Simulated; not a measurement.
# Charge state −2 of C_O in ThSO (P4/nmm)

Wanted: the geometry of C_O at charge −2 in ThSO (P4/nmm), and the states that it brings. We take a cell of 48 host atoms with 1 O taken out and 1 C put in.

Method: plane-wave PAW DFT, r2SCAN; relaxation and single points of a defect supercell at fixed charge in a uniform background.

## (1) The starting structure

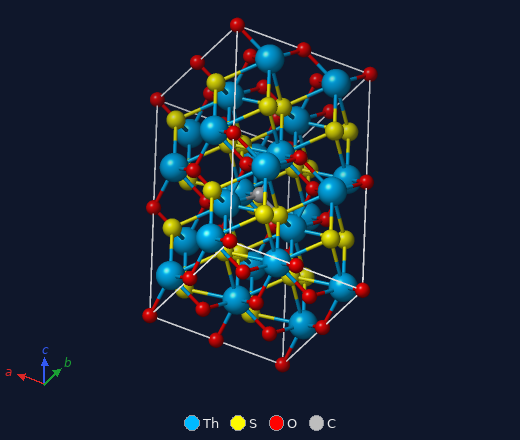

The starting structure, seen from a free direction (thorium blue, sulfur yellow, oxygen red, carbon light grey). Some periodic images of atoms are drawn too.

The cell holds 48 atoms: 16 Th, 16 S, 15 O and 1 C. Cell: a = 7.954 Å, b = 7.954 Å, c = 13.544 Å, α = 90.0°, β = 90.0°, γ = 90.0°. It derives from ThSO (space group P4/nmm). Nearest the centre at fractional (0.500, 0.500, 0.500): C47 at 0.00 Å, Th44 at 2.40 Å, Th32 at 2.40 Å, Th13 at 2.40 Å, Th37 at 2.40 Å, O24 at 2.81 Å, O48 at 2.81 Å, O12 at 2.81 Å. The cell carries charge −2.

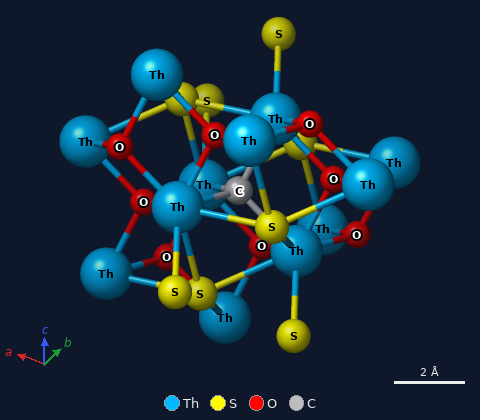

The atoms within 5 Å of the centre.

Structure file:

```xyz
48
Lattice="7.9538 0.0000 0.0000 0.0000 7.9538 0.0000 0.0000 0.0000 13.5444" Properties=species:S:1:pos:R:3 pbc="T T T"
Th    1.9884    0.0000    5.4214
Th    0.0000    1.9884    1.3509
S     0.0000    1.9884    4.3296
S     1.9884    0.0000    2.4426
O     0.0000    0.0000    0.0000
O     1.9884    1.9884    0.0000
Th    1.9884    0.0000   12.1936
Th    0.0000    1.9884    8.1231
S     0.0000    1.9884   11.1019
S     1.9884    0.0000    9.2148
O     0.0000    0.0000    6.7722
O     1.9884    1.9884    6.7722
Th    1.9884    3.9769    5.4214
Th    0.0000    5.9653    1.3509
S     0.0000    5.9653    4.3296
S     1.9884    3.9769    2.4426
O     0.0000    3.9769    0.0000
O     1.9884    5.9653    0.0000
Th    1.9884    3.9769   12.1936
Th    0.0000    5.9653    8.1231
S     0.0000    5.9653   11.1019
S     1.9884    3.9769    9.2148
O     0.0000    3.9769    6.7722
O     1.9884    5.9653    6.7722
Th    5.9653    0.0000    5.4214
Th    3.9769    1.9884    1.3509
S     3.9769    1.9884    4.3296
S     5.9653    0.0000    2.4426
O     3.9769    0.0000    0.0000
O     5.9653    1.9884    0.0000
Th    5.9653    0.0000   12.1936
Th    3.9769    1.9884    8.1231
S     3.9769    1.9884   11.1019
S     5.9653    0.0000    9.2148
O     3.9769    0.0000    6.7722
O     5.9653    1.9884    6.7722
Th    5.9653    3.9769    5.4214
Th    3.9769    5.9653    1.3509
S     3.9769    5.9653    4.3296
S     5.9653    3.9769    2.4426
O     3.9769    3.9769    0.0000
O     5.9653    5.9653    0.0000
Th    5.9653    3.9769   12.1936
Th    3.9769    5.9653    8.1231
S     3.9769    5.9653   11.1019
S     5.9653    3.9769    9.2148
C     3.9769    3.9769    6.7722
O     5.9653    5.9653    6.7722
```

Screening for the image-charge correction: ε∞ = (7.75, 7.75, 7.21), ε0 = (26.59, 26.59, 20.78), from a response run on this crystal (DFPT, PBEsol) at that run's own cell.

The cell's shortest repeat is 8.0 Å.

## (2) Relaxing the atoms, r2SCAN

Each atom starts 0.05 Å or so off its site in a random direction: a symmetric start keeps its symmetry, and would miss off-centre moves and Jahn–Teller distortions. Forces are taken at the zone centre alone. The cell holds 2 electrons more than the neutral one, with a uniform background that keeps it neutral on the whole.

qm2.relax/input.yaml reads:

```yaml
crystal:
  lattice:
    - [3.97688746, 0.0, 0.0]
    - [0.0, 3.97688746, 0.0]
    - [0.0, 0.0, 6.77222474]
  atoms:
    - { symbol: Th, position: [0.5, 0.0, 0.80053] }
    - { symbol: Th, position: [0.0, 0.5, 0.19947] }
    - { symbol: S, position: [0.0, 0.5, 0.63932213] }
    - { symbol: S, position: [0.5, 0.0, 0.36067787] }
    - { symbol: O, position: [0.0, 0.0, 0.0] }
    - { symbol: O, position: [0.5, 0.5, 0.0] }
  supercell: [2, 2, 2]
  defects: [{ substitution: { at: 46, symbol: C } }]
total_charge: -2
basis:
  ecutwfc: 500
  xc_grid: 2
hamiltonian:
  xc: r2scan
kpoints:
  mp_grid: { grid: [1, 1, 1] }
scf:
  occupations: { method: fixed }
  max_iter: 80
output:
  forces: true
  charged_corrections:
    epsilon: [7.75, 7.75, 7.21]
    static_epsilon: [26.59, 26.59, 20.78]
relax:
  f_tol: 0.02
  max_steps: 80
  random_displacement: { amplitude: 0.05, seed: 7187 }
checkpoint:
  write: "../qm2.relax.run"
  compress: false
  write_wavefunctions: true
  write_every: 100000
```

On the command line:

```sh
$ dft run input.yaml --threads 4 --pin off --max-ram 7536MiB --backend cpu --events-out ev --progress --plain --runs-dir out
```

Numbers of over 12 decimals in the logs are rounded to 6 here.

Log:

```text
[... repeated set-up lines and file paths are left out, and long positions are rounded to six places ...]
Engine: dft, aarch64-unknown-linux-gnu
Pseudopotentials: kind: paw
Pseudopotential: Th, paw, valence charge 12, recommended cutoff 500 eV (meta_gga), Th.paw
Pseudopotential: S, paw, valence charge 6, recommended cutoff 500 eV (meta_gga), S.paw
Pseudopotential: O, paw, valence charge 6, recommended cutoff 500 eV (meta_gga), O.paw
Pseudopotential: C, paw, valence charge 4, recommended cutoff 500 eV (meta_gga), C.paw
Functional definition: r2SCAN
  parameter k0 = 0.174
  parameter k1 = 0.065
  parameter a1 = 4.9479
  exchange = r2scan_x(k0 = k0, k1 = k1, a1 = a1)
  correlation = r2scan_c
Crystal: 48 atoms, lattice volume = 856.856 Å³
Basis set: ecut = 500 eV, 21777 PW (Γ), exchange–correlation on 120×120×200 points (8 copies of the dense FFT grid, shifted against one another)
Bands: 240, of which v1, the nominal top of the filled ones, is band 192 counted from 1 (191 counted from 0)
Symmetry: 1 space group operations
k-points: 1
Non-local potential: Th, projectors of the file, l = 0: 3, l = 1: 2, l = 2: 2, l = 3: 3
Non-local potential: S, projectors of the file, l = 0: 2, l = 1: 2, l = 2: 2
Non-local potential: O, projectors of the file, l = 0: 2, l = 1: 2, l = 2: 1
Non-local potential: C, projectors of the file, l = 0: 2, l = 1: 2, l = 2: 1
PAW form: soft (Blöchl's): semilocal exchange-correlation on the pseudo side does not see the compensation charge
PAW frozen core: Th, regenerated for the run's functional (the file was generated under x = pbe(κ = 0.804, μ = 0.219515), c = pbe(β = 0.066725))
PAW frozen core: S, regenerated for the run's functional (the file was generated under x = pbe(κ = 0.804, μ = 0.219515), c = pbe(β = 0.066725))
PAW frozen core: O, regenerated for the run's functional (the file was generated under x = pbe(κ = 0.804, μ = 0.219515), c = pbe(β = 0.066725))
PAW frozen core: C, regenerated for the run's functional (the file was generated under x = pbe(κ = 0.804, μ = 0.219515), c = pbe(β = 0.066725))
PAW one-centre angular grid: Th, 974 points (default); XC on 160 Gauss nodes
PAW one-centre angular grid: S, 302 points (default); XC on 160 Gauss nodes
PAW one-centre angular grid: O, 302 points (default); XC on 160 Gauss nodes
PAW one-centre angular grid: C, 302 points (default); XC on 239 of its mesh's 2573 points in the sphere
Initial density: superposition of atomic densities (neutral atoms scaled as one to the charged cell's electrons: chi_scale 0, normalization atom), corrected by the library's trained network
Initial wavefunctions: pseudopotential atomic-orbital guess
Functional: x = r2scan, c = r2scan; τ floored in thin density (d = 2e-4 eV/Å³)
SCF iter   1: F=—  HF=-235270.079989 eV  |F-HF|=—  |Δ(HF+E_count)|=         —  Δρ=1.30e-2  dr2=3.96e0  dr2_τ=1.50e0  ethr=1.77e-3  ⟨swp⟩=4.0  Hψ=899  notcnv=0  defer=45
preconditioner: auto → Resta (q_TF=auto, 2.387 Å⁻¹)  ε∞=4.5  [insulator: Δε(μ)=0.844 eV  Ē_g=12.757 eV  n_scr=182 (ndim 8)  ℏωp=23.8 eV  f_vac=0.000  ε∞_Penn≈4.5]
SCF iter   2: F=—  HF=-235270.986962 eV  |F-HF|=—  |Δ(HF+E_count)|=   9.07e-1  Δρ=6.03e-3  dr2=3.66e-1  dr2_τ=5.61e-2  ethr=1.03e-3  ⟨swp⟩=3.0  Hψ=388  notcnv=0  defer=46
SCF iter   3: F=—  HF=-235270.968880 eV  |F-HF|=—  |Δ(HF+E_count)|=   1.81e-2  Δρ=2.64e-3  dr2=5.29e-2  dr2_τ=6.76e-3  ethr=9.53e-5  ⟨swp⟩=3.0  Hψ=419  notcnv=0  defer=46
SCF iter   4: F=—  HF=-235270.975586 eV  |F-HF|=—  |Δ(HF+E_count)|=   6.71e-3  Δρ=1.08e-3  dr2=1.16e-2  dr2_τ=9.16e-4  ethr=1.38e-5  ⟨swp⟩=3.0  Hψ=332  notcnv=0  defer=46
SCF iter   5: F=—  HF=-235270.976725 eV  |F-HF|=—  |Δ(HF+E_count)|=   1.14e-3  Δρ=3.55e-4  dr2=2.85e-3  dr2_τ=1.21e-4  ethr=3.02e-6  ⟨swp⟩=3.0  Hψ=365  notcnv=0  defer=46
SCF iter   6: F=—  HF=-235270.975917 eV  |F-HF|=—  |Δ(HF+E_count)|=   8.08e-4  Δρ=1.05e-4  dr2=1.30e-4  dr2_τ=7.05e-6  ethr=7.42e-7  ⟨swp⟩=2.0  Hψ=337  notcnv=0  defer=46
SCF iter   7: F=—  HF=-235270.975943 eV  |F-HF|=—  |Δ(HF+E_count)|=   2.62e-5  Δρ=3.97e-5  dr2=1.69e-5  dr2_τ=1.51e-6  ethr=3.38e-8  ⟨swp⟩=3.0  Hψ=387  notcnv=0  defer=46
SCF iter   8: F=-235270.975943 eV  HF=-235270.975946 eV  |F-HF|=2.34e-6  |Δ(HF+E_count)|=   2.78e-6  Δρ=2.15e-5  dr2=3.65e-6  dr2_τ=4.63e-7  ethr=2.60e-9  ⟨swp⟩=4.0  Hψ=725  notcnv=0
SCF 1 converged in 8 iterations: F = -235270.975943 eV  dr2 = 3.65e-6
  greatest PAW one-centre occupation: 0.973 electrons in one spin orbital (limit 2), on the Th atom at site 1 (counted from 0), in its partial waves of l = 0
relax step   1: F+E_penalty+E_count = -235270.97594324 eV  Δ(F+E_penalty+E_count) = +0.000e0 eV  max|allowed force component| = 1.657e0 eV/Å  Δτ_max = 0.0000 Å  (8 SCF iters, dr2 threshold 1.00e-5 eV, accepted)
[... the SCF cycles and remarks between the steps are left out from here to the last step ...]
relax step   2: F+E_penalty+E_count = -235270.63543088 eV  Δ(F+E_penalty+E_count) = +3.405e-1 eV  max|allowed force component| = 2.879e0 eV/Å  Δτ_max = 0.1949 Å  (7 SCF iters, dr2 threshold 1.00e-4 eV, rejected (line search))
relax step   3: F+E_penalty+E_count = -235272.05597590 eV  Δ(F+E_penalty+E_count) = -1.080e0 eV  max|allowed force component| = 4.580e-1 eV/Å  Δτ_max = 0.0975 Å  (8 SCF iters, accepted)
relax step   4: F+E_penalty+E_count = -235272.14322848 eV  Δ(F+E_penalty+E_count) = -8.725e-2 eV  max|allowed force component| = 3.582e-2 eV/Å  Δτ_max = 0.0441 Å  (6 SCF iters, dr2 threshold 1.31e-5 eV, accepted)
SCF iter   1: F=—  HF=-235272.143198 eV  |F-HF|=—  |Δ(HF+E_count)|=         —  Δρ=4.07e-4  dr2=1.37e-3  dr2_τ=9.34e-3  ethr=5.14e-6  ⟨swp⟩=5.0  Hψ=506  notcnv=0  defer=46
SCF iter   2: F=—  HF=-235272.144973 eV  |F-HF|=—  |Δ(HF+E_count)|=   1.78e-3  Δρ=1.93e-4  dr2=2.31e-4  dr2_τ=1.58e-5  ethr=3.56e-7  ⟨swp⟩=2.0  Hψ=448  notcnv=0  defer=46
SCF iter   3: F=—  HF=-235272.144979 eV  |F-HF|=—  |Δ(HF+E_count)|=   5.56e-6  Δρ=5.73e-5  dr2=1.90e-5  dr2_τ=2.05e-6  ethr=6.02e-8  ⟨swp⟩=2.0  Hψ=293  notcnv=0  defer=45
SCF iter   4: F=—  HF=-235272.144326 eV  |F-HF|=—  |Δ(HF+E_count)|=   6.53e-4  Δρ=1.89e-5  dr2=2.42e-6  dr2_τ=3.33e-7  ethr=4.95e-9  ⟨swp⟩=2.0  Hψ=367  notcnv=0  defer=44
SCF iter   5: F=—  HF=-235272.144326 eV  |F-HF|=—  |Δ(HF+E_count)|=   5.32e-7  Δρ=8.59e-6  dr2=5.02e-7  dr2_τ=7.30e-8  ethr=6.30e-10  ⟨swp⟩=2.0  Hψ=366  notcnv=0  defer=44
SCF iter   6: F=-235272.144326 eV  HF=-235272.144326 eV  |F-HF|=1.23e-8  |Δ(HF+E_count)|=   5.67e-8  Δρ=1.81e-6  dr2=2.14e-8  dr2_τ=2.21e-9  ethr=2.60e-11  ⟨swp⟩=3.0  Hψ=932  notcnv=0
SCF 5 converged in 6 iterations: F = -235272.144326 eV  dr2 = 2.14e-8
relax step   5: F+E_penalty+E_count = -235272.14432634 eV  Δ(F+E_penalty+E_count) = -1.098e-3 eV  max|allowed force component| = 1.133e-2 eV/Å  Δτ_max = 0.0059 Å  (6 SCF iters, accepted)
NSCF: frozen V_eff on 1 k-points
the band table was solved once a step of the walk had ended and its energy, with any forces and stress, was formed, with the checks that follow a solve (1349 applications of the Hamiltonian). They found nothing against the state; [...]
iter 1 solved again at ethr=5.59e-12 eV; its pass at ethr=3.10e-3 eV (dr2=2.15e-8 eV) is discarded
SCF iter   1: F=—  HF=-235272.144326 eV  |F-HF|=—  |Δ(HF+E_count)|=         —  Δρ=1.81e-6  dr2=2.14e-8  dr2_τ=2.21e-9  ethr=5.59e-12  ⟨swp⟩=1.0  Hψ=666  notcnv=0
SCF iter   2: F=-235272.144326 eV  HF=-235272.144326 eV  |F-HF|=7.10e-9  |Δ(HF+E_count)|=   1.09e-8  Δρ=1.09e-6  dr2=7.01e-9  dr2_τ=4.59e-10  ethr=5.57e-12  ⟨swp⟩=4.0  Hψ=536  notcnv=0
SCF 6 converged in 2 iterations: F = -235272.144326 eV  dr2 = 7.01e-9
NSCF: frozen V_eff on 1 k-points
the band table was solved once a step of the walk had ended and its energy, with any forces and stress, was formed, with the checks that follow a solve (968 applications of the Hamiltonian). They found nothing against the state; [...]
SCF converged after 2 iterations
Free energy (F): -235272.144326 eV
Harris-Foulkes:  -235272.144326 eV  (|F-HF|=7.10e-9)
Internal energy: -235272.144326 eV  (E = F + TS)
E sigma→0 (E₀):  -235272.144326 eV
Fermi energy:    12.532920 eV
--- Per-component energies (eV) ---
  E_band       = 229.543267
  E_kinetic    = 8161.941596
  E_local      = -13782.241525  (includes V_loc(G=0)·N_el)
  E_nonlocal   = 3692.769908
  E_hartree    = 4764.420337
  E_xc         = -8655.912978
  E_vxc        = -6378.495652  (∫ρ·V_xc dr)
  E_paw        = -205453.655683  (= ΣΔE_a)
  E_vpaw       = -1323.579559  (= ΣTr[D̂ρ^β])
  E_aug_tail   = 0.015455  (compensation charges beyond the density's cutoff)
  E_vtau       = 330.291721  (kinetic-family band-sum trace: ∫τ·v_τ [+ j·A + Jᵃ·Aᵃ] dr)
  E_ewald      = -23999.586068
  E_core_change = 0.104632  (= ΣΔE_core)
  E_smearing   = -0.000000  (= −TS)
  E_closure    = 0.000000  (closes the sum)
  E_deformation_potential = -40.717552  (in the stress; not in F)
  Σ components = -235272.144326   (vs F -235272.144326, Δ=0.00e0)
--- Forces (eV/Å), atoms counted from 1 ---
  atom   1  Th    -0.00148858     0.00179710    -0.00409191
  atom   2  Th    -0.00069236     0.00247231     0.00350772
  [... 9 atoms left out ...]
  atom  12  O      0.00249709    -0.00035035     0.00003907
  atom  13  Th     0.00267826     0.00006847    -0.00826307
  [... 8 atoms left out ...]
  atom  22  S      0.00064202     0.00175405    -0.00144177
  [... 1 atom left out ...]
  atom  24  O     -0.00020109    -0.00104267     0.00283628
  [... 7 atoms left out ...]
  atom  32  Th     0.00126981     0.00163962     0.00951773
  [... 3 atoms left out ...]
  atom  36  O     -0.00084361     0.00149001    -0.00061166
  atom  37  Th    -0.00599251    -0.00083630    -0.00755039
  [... 6 atoms left out ...]
  atom  44  Th     0.00019714    -0.00415302     0.00888563
  [... 2 atoms left out ...]
  atom  47  C      0.00156950     0.00083607    -0.00329924
  atom  48  O      0.00146919    -0.00174505    -0.00078632
  max |Σ_I F_I| component: 1.58e-3 eV/Å
--- Charged-cell corrections in eV (Makov–Payne, q = -2.000 e, ε = [26.590, 26.590, 20.780]) ---
  F (periodic)     = -235272.144326  (uncorrected; the corrections below are reported, never added to it)
  E_corr1          = +0.290053  (monopole, q²α_M/2ε̄L, of the cell on which ε is isotropic)
  F Makov-Payne    = -235271.854273  (F + E_corr1; no measured alignment; for a localised charge, not one spread in a band: unchecked)
  no potential alignment in this run, which stands beside a crystal: run the host's input off dft write-host-input, and read the two finished runs by dft place-levels (neither reads a slab, a wire or a sheet, whose cell leaves a vacuum)
--- Band table (eV) ---
  k-point 0: bands = ["-27.6418", "-27.5667", "-27.5652", "-27.5648", [... 232 left out ...] "16.1072", "16.1233", "16.1365", "16.1367"]
--- Relaxed structure (5 steps of the walk, 4 accepted, 0 SCFs on fresh bases) ---
  F+E_penalty+E_count = -235272.14432634 eV   max|allowed force component| = 1.133e-2 eV/Å
  atoms:
    - { symbol: Th, position: [0.248398, -0.000267, 0.399864] }
    - { symbol: Th, position: [-0.000848, 0.249316, 0.099917] }
    [... 9 atoms left out ...]
    - { symbol: O, position: [0.243691, 0.244380, 0.499764] }
    - { symbol: Th, position: [0.255830, 0.499734, 0.403313] }
    [... 8 atoms left out ...]
    - { symbol: S, position: [0.243259, 0.499724, 0.684445] }
    [... 1 atom left out ...]
    - { symbol: O, position: [0.243741, 0.755148, 0.499747] }
    [... 7 atoms left out ...]
    - { symbol: Th, position: [0.499112, 0.256445, 0.596268] }
    [... 3 atoms left out ...]
    - { symbol: O, position: [0.754536, 0.244338, 0.499793] }
    - { symbol: Th, position: [0.742483, 0.499752, 0.403316] }
    [... 6 atoms left out ...]
    - { symbol: Th, position: [0.499120, 0.743098, 0.596262] }
    [... 2 atoms left out ...]
    - { symbol: C, position: [0.499122, 0.499750, 0.499810] }
    - { symbol: O, position: [0.754484, 0.755187, 0.499807] }
```

The job ended after 57 s (4 threads of Arm Neoverse V1, shared host; peak memory 1.3 GiB; 3.6 min of CPU time).

The steps of the relaxation:

```csv
step,energy less that of the first step (eV),largest force component (eV/Å)
1,0.0000,1.6570
2,0.3405,2.8793
3,-1.0800,0.4580
4,-1.1673,0.0358
5,-1.1684,0.0113
```

Relaxation step 2 was tried and not accepted.

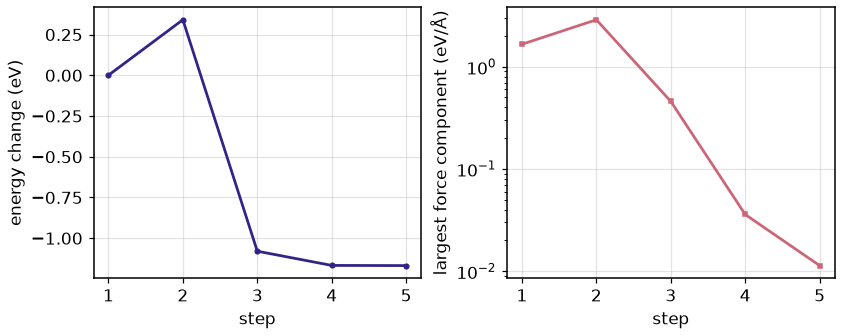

Energy and largest force along the relaxation.

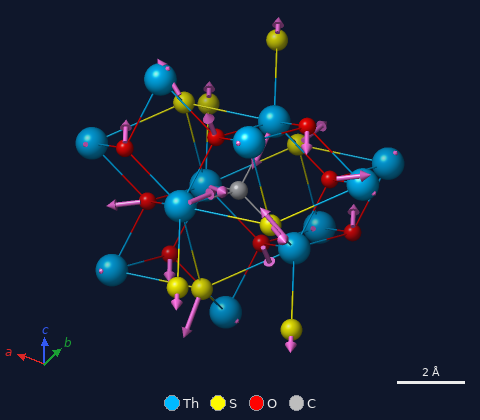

Displacements in the relaxation from the typed sites near the centre, exaggerated, the mean shift taken out; the longest in the cell stands for 0.07 Å.

The atoms that moved most (Å, from the sites as typed, ahead of the random displacement, the mean shift of all atoms taken out):

```csv
atom,dx,dy,dz,length
S27,0.001,-0.047,-0.058,0.075
S22,-0.047,0.000,0.058,0.075
S46,0.046,0.000,0.059,0.075
S39,0.000,0.046,-0.059,0.075
Th32,0.000,0.053,-0.044,0.069
Th13,0.053,0.000,0.044,0.069
Th37,-0.053,0.000,0.044,0.069
Th44,0.000,-0.053,-0.044,0.069
```

The largest force component ends at 0.0113 eV/Å, within the tolerance of 0.02 eV/Å. The energy fell by 1.17 eV, counted from the randomly displaced start.

Neighbours of C47 at the end:

```csv
atom,distance (Å)
Th32,2.335
Th13,2.335
Th44,2.335
Th37,2.336
O24,2.873
O48,2.873
O12,2.873
O36,2.873
```

[end of part 1 of 2]

[Logs are printed without paths, hosts, clocks, repeated set-up lines and the standing remarks that a program may print on its own settings, such as how far it seeks lower states.]

[Hosts, paths, dates, database ids (printed as entryN), source tags and the programs' standing remarks are cut or masked in the printed files.]

[A defect's name tells the site on which it was built; relaxed atoms can leave that site.]

[For some hosts the program warned that the k-mesh of the response run may be too coarse for force constants and the static dielectric constant; such warnings are not shown here.]
